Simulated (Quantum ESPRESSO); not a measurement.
# VSe: parallel and opposed starts, part 2 of 3

Aim: find out which collinear order of VSe costs least.

Quantum ESPRESSO 7.5; LDA with U = 3.2 eV on V d (ortho-atomic projectors); plane waves with GBRV 1.5 LDA potentials, no spin-orbit coupling.

So far: The starting structure; Run 1, typed as ferro ++.

The database entry behind the starting cell is an old determination (1939), so it need not match the best structure at ambient conditions.

### Step 3. Run 2, typed as antiferro +−

pw.in reads:

```
&CONTROL
  calculation = 'scf'
  prefix = 'pwscf'
  outdir = './tmp'
  pseudo_dir = './pseudo'
  disk_io = 'nowf'
/
&SYSTEM
  ibrav = 0
  celldm(1) = 8
  nat = 4
  ntyp = 3
  ecutwfc = 24
  ecutrho = 288
  nbnd = 27
  occupations = 'smearing'
  smearing = 'fd'
  degauss = 0.00073499
  nspin = 2
  starting_magnetization(1) = 0.1538
  starting_magnetization(2) = -0.1538
  starting_magnetization(3) = 0
/
&ELECTRONS
  conv_thr = 8d-09
  electron_maxstep = 150
  mixing_beta = 0.3
/
ATOMIC_SPECIES
V1     50.9415 v_lda_v1.4.uspp.F.UPF
V2     50.9415 v_lda_v1.4.uspp.F.UPF
Se     78.9710 se_lda_v1.uspp.F.UPF
CELL_PARAMETERS alat
   0.8461248723012    0.0000000000000    0.0000000000000
  -0.4230624361506    0.7327656341971    0.0000000000000
   0.0000000000000    0.0000000000000    1.4154048673447
ATOMIC_POSITIONS crystal
V1      0.0000000000    0.0000000000    0.0000000000
V2      0.0000000000    0.0000000000    0.5000000000
Se      0.3333333333    0.6666666667    0.2500000000
Se      0.6666666667    0.3333333333    0.7500000000
K_POINTS automatic
8 8 4 0 0 0
HUBBARD {ortho-atomic}
U V1-3d 3.2000
U V2-3d 3.2000
```

Launch:

```sh
$ OMP_NUM_THREADS=1 mpirun -n 2 pw.x -nk 2 -in pw.in > pw.out
```

What it wrote:

```text
[banner, memory and clock lines left out]
Program PWSCF v.7.5 starts

     Message from routine setup:
     using ibrav=0 with symmetry is DISCOURAGED, use correct ibrav instead

     bravais-lattice index     =            0
     lattice parameter (alat)  =       8.0000  a.u.
     unit-cell volume          =     449.3143 (a.u.)^3
     number of atoms/cell      =            4
     number of atomic types    =            3
     number of electrons       =        38.00
     number of Kohn-Sham states=           27
     kinetic-energy cutoff     =      24.0000  Ry
     charge density cutoff     =     288.0000  Ry
     scf convergence threshold =      8.0E-09
     mixing beta               =       0.3000
     number of iterations used =            8  plain     mixing
     Exchange-correlation= SLA  PZ   NOGX NOGC
                           (   1   1   0   0   0   0   0)
     Hubbard projectors: ortho-atomic
     Hubbard parameters of DFT+U (Dudarev formulation) in eV:
     U(V1-3d) =  3.2000
     U(V2-3d) =  3.2000

     Internal variables: lda_plus_u =T, lda_plus_u_kind = 0

     Internal variables: orbital_resolved =F, hub_pot_fix =F, apply_U = F

     celldm(1)=   8.000000  celldm(2)=   0.000000  celldm(3)=   0.000000
     celldm(4)=   0.000000  celldm(5)=   0.000000  celldm(6)=   0.000000

     crystal axes: (cart. coord. in units of alat)
               a(1) = (   0.846125   0.000000   0.000000 )
               a(2) = (  -0.423062   0.732766   0.000000 )
               a(3) = (   0.000000   0.000000   1.415405 )

     reciprocal axes: (cart. coord. in units 2 pi/alat)
               b(1) = (  1.181859  0.682346 -0.000000 )
               b(2) = (  0.000000  1.364693  0.000000 )
               b(3) = (  0.000000 -0.000000  0.706512 )

     PseudoPot. # 1 for V  read from file:
     v_lda_v1.4.uspp.F.UPF
     Pseudo is Ultrasoft + core correction, Zval = 13.0

     PseudoPot. # 2 for V  read from file:
     v_lda_v1.4.uspp.F.UPF
     Pseudo is Ultrasoft + core correction, Zval = 13.0

     PseudoPot. # 3 for Se read from file:
     se_lda_v1.uspp.F.UPF
     Pseudo is Ultrasoft + core correction, Zval =  6.0

     atomic species   valence    mass     pseudopotential
     V1               13.00    50.94150     V ( 1.00)
     V2               13.00    50.94150     V ( 1.00)
     Se                6.00    78.97100     Se( 1.00)

     Starting magnetic structure
     atomic species   magnetization
     V1              0.154
     V2             -0.154
     Se              0.000

     12 Sym. Ops., with inversion, found

   Cartesian axes

     site n.     atom                  positions (alat units)
         1        V1     tau(   1) = (   0.0000000   0.0000000   0.0000000  )
         2        V2     tau(   2) = (   0.0000000   0.0000000   0.7077024  )
         3        Se     tau(   3) = (  -0.0000000   0.4885104   0.3538512  )
         4        Se     tau(   4) = (   0.4230624   0.2442552   1.0615537  )

     number of k points=    35  Fermi-Dirac smearing, width (Ry)=  0.0007
                       cart. coord. in units 2pi/alat
        k(    1) = (   0.0000000   0.0000000   0.0000000), wk =   0.0039062
        k(    2) = (   0.0000000   0.0000000   0.1766279), wk =   0.0078125
        k(    3) = (   0.0000000   0.0000000  -0.3532558), wk =   0.0039062
        k(    4) = (   0.0000000   0.1705866   0.0000000), wk =   0.0234375
        k(    5) = (   0.0000000   0.1705866   0.1766279), wk =   0.0234375
        [... 30 further k-points ...]

     Dense  grid:    37081 G-vectors     FFT dimensions: (  40,  40,  64)

     Smooth grid:     7163 G-vectors     FFT dimensions: (  24,  24,  36)

     Check: negative core charge=   -0.000001
     Generating pointlists ...
     new r_m :   0.2488 (alat units)  1.9906 (a.u.) for type    1
     new r_m :   0.2488 (alat units)  1.9906 (a.u.) for type    2
     new r_m :   0.2488 (alat units)  1.9906 (a.u.) for type    3

     Initial potential from superposition of free atoms

     starting charge      37.9978, renormalised to      38.0000

     negative rho (up, down):  6.723E-04 6.723E-04

     STARTING HUBBARD OCCUPATIONS:

     =================== HUBBARD OCCUPATIONS ===================
     ------------------------ ATOM    1 ------------------------
     Tr[ns(  1)] (up, down, total) =   3.00000  0.00000  3.00000
     Atomic magnetic moment for atom   1 =   3.00000
     [... lines left out ...]
     ------------------------ ATOM    2 ------------------------
     Tr[ns(  2)] (up, down, total) =   0.00000  3.00000  3.00000
     Atomic magnetic moment for atom   2 =  -3.00000
     [... lines left out ...]
     Number of occupied Hubbard levels =    6.0000

     Atomic wfc used for Hubbard projectors are orthogonalized

     Starting wfcs are   28 randomized atomic wfcs

     Self-consistent Calculation

     iteration #  1     ecut=    24.00 Ry     beta= 0.30
     Davidson diagonalization with overlap
     ethr =  1.00E-02,  avg # of iterations =  3.3

     =================== HUBBARD OCCUPATIONS ===================
     ------------------------ ATOM    1 ------------------------
     Tr[ns(  1)] (up, down, total) =   3.51078  0.55294  4.06372
     Atomic magnetic moment for atom   1 =   2.95784
     [... lines left out ...]
     ------------------------ ATOM    2 ------------------------
     Tr[ns(  2)] (up, down, total) =   0.55291  3.51119  4.06410
     Atomic magnetic moment for atom   2 =  -2.95828
     [... lines left out ...]
     Number of occupied Hubbard levels =    8.1278

     Threshold (ethr) on eigenvalues was too large:
     Diagonalizing with lowered threshold

     Davidson diagonalization with overlap
     ethr =  2.55E-04,  avg # of iterations =  2.9

     negative rho (up, down):  7.126E-04 7.126E-04

     total energy              =    -376.10913275 Ry
     estimated scf accuracy    <       0.09254498 Ry

     total magnetization       =     0.00 Bohr mag/cell
     absolute magnetization    =     5.87 Bohr mag/cell

     iteration #  2     ecut=    24.00 Ry     beta= 0.30
     Davidson diagonalization with overlap
     ethr =  2.44E-04,  avg # of iterations =  1.1

     negative rho (up, down):  7.567E-04 7.567E-04

     total energy              =    -376.14847461 Ry
     estimated scf accuracy    <       0.05535074 Ry

     total magnetization       =     0.00 Bohr mag/cell
     absolute magnetization    =     5.69 Bohr mag/cell

     [... further iterations left out ...]

     iteration # 11     ecut=    24.00 Ry     beta= 0.30
     Davidson diagonalization with overlap
     ethr =  1.58E-09,  avg # of iterations =  2.0

     negative rho (up, down):  2.206E-03 2.206E-03

     total energy              =    -376.16506466 Ry
     estimated scf accuracy    <       0.00000008 Ry

     total magnetization       =    -0.00 Bohr mag/cell
     absolute magnetization    =     5.80 Bohr mag/cell

     iteration # 12     ecut=    24.00 Ry     beta= 0.30
     Davidson diagonalization with overlap
     ethr =  2.10E-10,  avg # of iterations =  2.3

     negative rho (up, down):  2.206E-03 2.206E-03

     Magnetic moment per site  (integrated on atomic sphere of radius R)
     atom   1 (R=0.249)  charge= 11.1596  magn=  2.4055
     atom   2 (R=0.249)  charge= 11.1596  magn= -2.4055
     atom   3 (R=0.249)  charge=  4.0814  magn=  0.0000
     atom   4 (R=0.249)  charge=  4.0814  magn=  0.0000

     End of self-consistent calculation

     =================== HUBBARD OCCUPATIONS ===================
     ------------------------ ATOM    1 ------------------------
     Tr[ns(  1)] (up, down, total) =   3.39179  0.51100  3.90279
     Atomic magnetic moment for atom   1 =   2.88078
     [... lines left out ...]
     ------------------------ ATOM    2 ------------------------
     Tr[ns(  2)] (up, down, total) =   0.51100  3.39179  3.90280
     Atomic magnetic moment for atom   2 =  -2.88079
     [... lines left out ...]
     Number of occupied Hubbard levels =    7.8056

     [... lines left out ...]
     the Fermi energy is    12.7985 ev

!    total energy              =    -376.16506542 Ry
     estimated scf accuracy    <          4.7E-09 Ry
     smearing contrib. (-TS)   =       0.00000000 Ry
     internal energy E=F+TS    =    -376.16506542 Ry

     The total energy is F=E-TS. E is the sum of the following terms:
     one-electron contribution =    -134.44018257 Ry
     hartree contribution      =      84.19059421 Ry
     xc contribution           =     -98.09539639 Ry
     ewald contribution        =    -228.03800413 Ry
     Hubbard energy            =       0.21792346 Ry

     total magnetization       =     0.00 Bohr mag/cell
     absolute magnetization    =     5.80 Bohr mag/cell

     convergence has been achieved in  12 iterations
```

Wall time 20 s (2 MPI ranks of Intel Xeon Platinum 8488C (Sapphire Rapids), shared host); peak memory 0.31 GiB; 40 s of CPU time.

Spin moment in the atom's sphere by atom:

```csv
atom,spin moment in the atom's sphere (μB)
V1,2.41
V2,-2.41
Se3,0.00
Se4,0.00
```

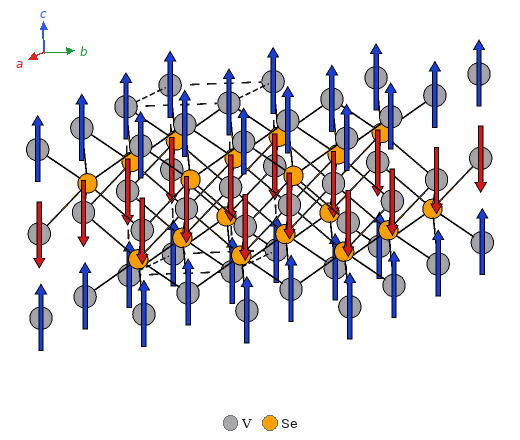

Spin moment in the atom's sphere as arrows, the longest 2.41 μB. Up and down stand for the sign. Arrows give size and sign along the axis of quantisation, drawn up and down the page. The two directions have two colours. Bonds to atoms that aren't drawn are left out. 3×3×1 cells are drawn. Some periodic images of atoms are drawn too.

This step gave:

* smearing term TS: 0 eV
* magnetization: 0 μB
* absolute magnetization: 5.802 μB
* final state: antiferromagnetic

### Step 4. Run 3, typed as antiferro q=(0,0,1/2) +−+−

The cell is doubled to 8 atoms to hold this order. The wavevector q is in fractions of the reciprocal vectors of the crystal's primitive cell, as the cells of these inputs are built from it; moments change sign between cells as cos(2π q·R).

Edit pw.in of step 3 so:

```diff
@@ -10,3 +10,3 @@
   celldm(1) = 8
-  nat = 4
+  nat = 8
   ntyp = 3
@@ -14,3 +14,3 @@
   ecutrho = 288
-  nbnd = 27
+  nbnd = 50
   occupations = 'smearing'
@@ -24,3 +24,3 @@
 &ELECTRONS
-  conv_thr = 8d-09
+  conv_thr = 1.6d-08
   electron_maxstep = 150
@@ -35,3 +35,3 @@
   -0.4230624361506    0.7327656341971    0.0000000000000
-   0.0000000000000    0.0000000000000    1.4154048673447
+   0.0000000000000    0.0000000000000    2.8308097346894
 ATOMIC_POSITIONS crystal
@@ -39,6 +39,10 @@
 V2      0.0000000000    0.0000000000    0.5000000000
-Se      0.3333333333    0.6666666667    0.2500000000
-Se      0.6666666667    0.3333333333    0.7500000000
+V1      0.0000000000    0.0000000000    0.2500000000
+V2      0.0000000000    0.0000000000    0.7500000000
+Se      0.3333333333    0.6666666667    0.1250000000
+Se      0.3333333333    0.6666666667    0.6250000000
+Se      0.6666666667    0.3333333333    0.3750000000
+Se      0.6666666667    0.3333333333    0.8750000000
 K_POINTS automatic
-8 8 4 0 0 0
+8 8 2 0 0 0
 HUBBARD {ortho-atomic}
```

What it wrote:

```text
     [... lines left out ...]
Program PWSCF v.7.5 starts
     [... lines left out ...]
     number of atoms/cell      =            8
     [... lines left out ...]
     number of electrons       =        76.00
     number of Kohn-Sham states=           50
     kinetic-energy cutoff     =      24.0000  Ry
     charge density cutoff     =     288.0000  Ry
     scf convergence threshold =      1.6E-08
     [... lines left out ...]
     12 Sym. Ops. (no inversion) found ( 6 have fractional translation)
     [... lines left out ...]
     number of k points=    20  Fermi-Dirac smearing, width (Ry)=  0.0007
     [... lines left out ...]
     iteration # 13     ecut=    24.00 Ry     beta= 0.30
     [... lines left out ...]
     Magnetic moment per site  (integrated on atomic sphere of radius R)
     atom   1 (R=0.249)  charge= 11.1635  magn=  2.4399
     atom   2 (R=0.249)  charge= 11.1636  magn= -2.4399
     atom   3 (R=0.249)  charge= 11.1635  magn=  2.4399
     atom   4 (R=0.249)  charge= 11.1636  magn= -2.4399
     atom   5 (R=0.249)  charge=  4.0832  magn= -0.0211
     atom   6 (R=0.249)  charge=  4.0832  magn=  0.0211
     atom   7 (R=0.249)  charge=  4.0795  magn=  0.0000
     atom   8 (R=0.249)  charge=  4.0795  magn=  0.0000
     [... lines left out ...]
     Tr[ns(  1)] (up, down, total) =   3.41243  0.48861  3.90104
     [... lines left out ...]
     Tr[ns(  2)] (up, down, total) =   0.48862  3.41244  3.90106
     [... lines left out ...]
     Tr[ns(  3)] (up, down, total) =   3.41243  0.48861  3.90104
     [... lines left out ...]
     Tr[ns(  4)] (up, down, total) =   0.48862  3.41244  3.90106
     [... lines left out ...]
     the Fermi energy is    12.3806 ev
!    total energy              =    -752.31396152 Ry
     estimated scf accuracy    <       0.00000001 Ry
     smearing contrib. (-TS)   =       0.00000000 Ry
     [... lines left out ...]
     total magnetization       =    -0.00 Bohr mag/cell
     absolute magnetization    =    11.87 Bohr mag/cell
     convergence has been achieved in  13 iterations
```

It took 54 s on 2 MPI ranks; peak memory 0.5 GiB.

Spin moment in the atom's sphere by atom:

```csv
atom,spin moment in the atom's sphere (μB)
V1,2.44
V2,-2.44
V3,2.44
V4,-2.44
Se5,-0.02
Se6,0.02
Se7,0.00
Se8,0.00
```

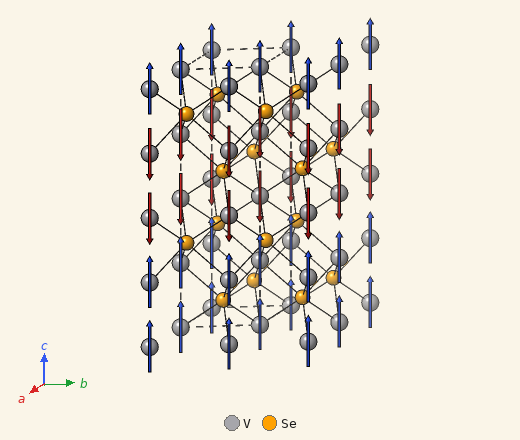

Spin moment in the atom's sphere as arrows, the longest 2.44 μB. Up and down stand for the sign. Arrows give size and sign along the axis of quantisation, drawn up and down the page. The two directions have two colours. Bonds to atoms that aren't drawn are left out. 2×2×1 cells are drawn. Some periodic images of atoms are drawn too.

Read from the output:

```
smearing term TS       : 0 eV
magnetization          : 0 μB
absolute magnetization : 11.87 μB
final state            : antiferromagnetic
```

### Step 5. Run 4, typed as antiferro q=(0,1/2,0) +−+−

This order needs a doubled cell of 8 atoms.

pw.in reads:

```
&CONTROL
  calculation = 'scf'
  prefix = 'pwscf'
  outdir = './tmp'
  pseudo_dir = './pseudo'
  disk_io = 'nowf'
/
&SYSTEM
  ibrav = 0
  celldm(1) = 8
  nat = 8
  ntyp = 3
  ecutwfc = 24
  ecutrho = 288
  nbnd = 50
  occupations = 'smearing'
  smearing = 'fd'
  degauss = 0.00073499
  nspin = 2
  starting_magnetization(1) = 0.1538
  starting_magnetization(2) = -0.1538
  starting_magnetization(3) = 0
/
&ELECTRONS
  conv_thr = 1.6d-08
  electron_maxstep = 150
  mixing_beta = 0.3
/
ATOMIC_SPECIES
V1     50.9415 v_lda_v1.4.uspp.F.UPF
V2     50.9415 v_lda_v1.4.uspp.F.UPF
Se     78.9710 se_lda_v1.uspp.F.UPF
CELL_PARAMETERS alat
   0.8461248723012    0.0000000000000    0.0000000000000
  -0.8461248723012    1.4655312683942    0.0000000000000
   0.0000000000000    0.0000000000000    1.4154048673447
ATOMIC_POSITIONS crystal
V1      0.0000000000    0.0000000000    0.0000000000
V2      0.0000000000    0.5000000000    0.0000000000
V1      0.0000000000    0.0000000000    0.5000000000
V2      0.0000000000    0.5000000000    0.5000000000
Se      0.3333333333    0.3333333334    0.2500000000
Se      0.3333333333    0.8333333333    0.2500000000
Se      0.6666666667    0.1666666666    0.7500000000
Se      0.6666666667    0.6666666666    0.7500000000
K_POINTS automatic
8 4 4 0 0 0
HUBBARD {ortho-atomic}
U V1-3d 3.2000
U V2-3d 3.2000
```

What it wrote:

```text
     [... lines left out ...]
Program PWSCF v.7.5 starts
     [... lines left out ...]
     number of atoms/cell      =            8
     [... lines left out ...]
     number of electrons       =        76.00
     number of Kohn-Sham states=           50
     kinetic-energy cutoff     =      24.0000  Ry
     charge density cutoff     =     288.0000  Ry
     scf convergence threshold =      1.6E-08
     [... lines left out ...]
      8 Sym. Ops., with inversion, found ( 4 have fractional translation)
     [... lines left out ...]
     number of k points=    39  Fermi-Dirac smearing, width (Ry)=  0.0007
     [... lines left out ...]
     iteration # 17     ecut=    24.00 Ry     beta= 0.30
     [... lines left out ...]
     Magnetic moment per site  (integrated on atomic sphere of radius R)
     atom   1 (R=0.249)  charge= 11.1584  magn=  2.4173
     atom   2 (R=0.249)  charge= 11.1585  magn= -2.4173
     atom   3 (R=0.249)  charge= 11.1584  magn=  2.4173
     atom   4 (R=0.249)  charge= 11.1585  magn= -2.4173
     atom   5 (R=0.249)  charge=  4.0798  magn=  0.0009
     atom   6 (R=0.249)  charge=  4.0809  magn= -0.0009
     atom   7 (R=0.249)  charge=  4.0809  magn= -0.0009
     atom   8 (R=0.249)  charge=  4.0798  magn=  0.0009
     [... lines left out ...]
     Tr[ns(  1)] (up, down, total) =   3.40378  0.49925  3.90303
     [... lines left out ...]
     Tr[ns(  2)] (up, down, total) =   0.49925  3.40378  3.90303
     [... lines left out ...]
     Tr[ns(  3)] (up, down, total) =   3.40378  0.49925  3.90303
     [... lines left out ...]
     Tr[ns(  4)] (up, down, total) =   0.49925  3.40378  3.90303
     [... lines left out ...]
     the Fermi energy is    12.7424 ev
!    total energy              =    -752.31535788 Ry
     estimated scf accuracy    <          1.8E-09 Ry
     smearing contrib. (-TS)   =      -0.00000000 Ry
     [... lines left out ...]
     total magnetization       =     0.00 Bohr mag/cell
     absolute magnetization    =    11.70 Bohr mag/cell
     convergence has been achieved in  17 iterations
```

Wall time 1.8 min (2 MPI ranks); peak memory 0.57 GiB; 3.5 min of CPU time.

Read from the output:

```yaml
smearing_term_ts: 2.68e-13 eV
magnetization: 0 μB
absolute_magnetization: 11.70 μB
final_state: antiferromagnetic
largest_moment: 2.417 μB
```

### Step 6. Run 5, typed as no spin polarisation

pw.in reads:

```
&CONTROL
  calculation = 'scf'
  prefix = 'pwscf'
  outdir = './tmp'
  pseudo_dir = './pseudo'
  disk_io = 'nowf'
/
&SYSTEM
  ibrav = 0
  celldm(1) = 8
  nat = 4
  ntyp = 2
  ecutwfc = 24
  ecutrho = 288
  nbnd = 27
  occupations = 'smearing'
  smearing = 'fd'
  degauss = 0.00073499
/
&ELECTRONS
  conv_thr = 8d-09
  electron_maxstep = 150
  mixing_beta = 0.3
/
ATOMIC_SPECIES
V      50.9415 v_lda_v1.4.uspp.F.UPF
Se     78.9710 se_lda_v1.uspp.F.UPF
CELL_PARAMETERS alat
   0.8461248723012    0.0000000000000    0.0000000000000
  -0.4230624361506    0.7327656341971    0.0000000000000
   0.0000000000000    0.0000000000000    1.4154048673447
ATOMIC_POSITIONS crystal
V       0.0000000000    0.0000000000    0.0000000000
V       0.0000000000    0.0000000000    0.5000000000
Se      0.3333333333    0.6666666667    0.2500000000
Se      0.6666666667    0.3333333333    0.7500000000
K_POINTS automatic
8 8 4 0 0 0
HUBBARD {ortho-atomic}
U V-3d 3.2000
```

What it wrote:

```text
     [... lines left out ...]
Program PWSCF v.7.5 starts
     [... lines left out ...]
     number of atoms/cell      =            4
     [... lines left out ...]
     number of electrons       =        38.00
     number of Kohn-Sham states=           27
     kinetic-energy cutoff     =      24.0000  Ry
     charge density cutoff     =     288.0000  Ry
     scf convergence threshold =      8.0E-09
     [... lines left out ...]
     24 Sym. Ops., with inversion, found (12 have fractional translation)
     [... lines left out ...]
     number of k points=    30  Fermi-Dirac smearing, width (Ry)=  0.0007
     [... lines left out ...]
     iteration # 21     ecut=    24.00 Ry     beta= 0.30
     [... lines left out ...]
     Tr[ns(  1)] =   4.07980
     [... lines left out ...]
     Tr[ns(  2)] =   4.07980
     [... lines left out ...]
     the Fermi energy is    12.5780 ev
!    total energy              =    -375.92574110 Ry
     estimated scf accuracy    <          1.7E-09 Ry
     smearing contrib. (-TS)   =      -0.00005796 Ry
     [... lines left out ...]
     convergence has been achieved in  21 iterations
```

The job ended after 16 s (2 MPI ranks; peak memory 0.25 GiB).

This step gave:

| Item | Value |
| --- | --- |
| smearing term TS | 7.89e-4 eV |
| final state | non-magnetic (no spin polarisation) |

### Step 7. Energies of the orders

An order is kept where moments of 0.15 μB or more survive with the typed signs; meshes match where a doubled cell samples the same k points as the first cell.

Orders:

```csv
start,final state,typed order kept,energy over the lowest (meV a seeded atom),largest site moment (μB),net moment (μB a cell of the first run),mesh matched,CPU time (s)
ferro ++,ferromagnetic,yes,131.5,2.503,6,yes,39.79
antiferro +-,antiferromagnetic,yes,0,2.405,0,yes,40.29
"antiferro q=(0,0,1/2) +-+-",antiferromagnetic,yes,55,2.44,0,yes,108
"antiferro q=(0,1/2,0) +-+-",antiferromagnetic,yes,50.25,2.417,0,yes,210.6
no spin polarisation,non-magnetic,-,1628,0,0,yes,31.13
```

[end of part 2 of 3]

[Logs and program files are shortened in this print: banners, set-up blocks, solver, clock and traceback lines can be left out without a mark of their own.]

[Logs are printed without paths, hosts, clocks, repeated set-up lines and the standing remarks that a program may print on its own settings, such as how far it seeks lower states.]

[Hosts, paths, dates, database ids (printed as entryN), source tags and the programs' standing remarks are cut or masked in the printed files.]

[Where a cell is said to come from a database of computed structures, the database is the Materials Project.]
